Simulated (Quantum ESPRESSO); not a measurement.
# Structure of Ga

Ga in the orthorhombic space group Cmce, with a = 4.403 Å, b = 7.490 Å and c = 4.418 Å. The picture shows the structure after relaxing cell and atoms with PBEsol with D3(BJ) dispersion in Quantum ESPRESSO.

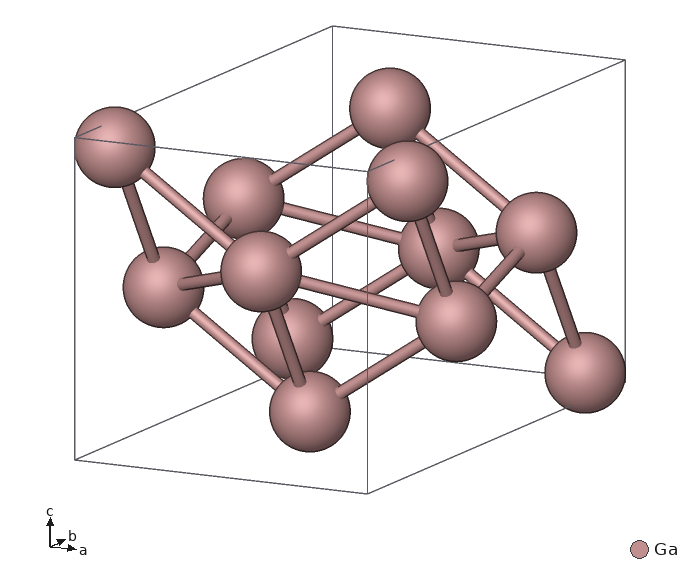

Thin lines mark the conventional cell.

Around each Ga lie seven Ga, one at 2.44 Å and six at 2.62–2.72 Å.

With 8 formula units in a cell of 145.7 Å³ the density is 6.36 g/cm³.

Cost of the run (Quantum ESPRESSO's pw.x, cell relaxation, PBEsol+D3(BJ), Ga, 4 atoms, k-mesh 10×10×8, cutoff 612.3 eV): 4.7 min of wall time on 8 MPI ranks of Intel Xeon 6975P-C (Granite Rapids), shared host.

[This study's Quantum ESPRESSO runs used version 7.5.]
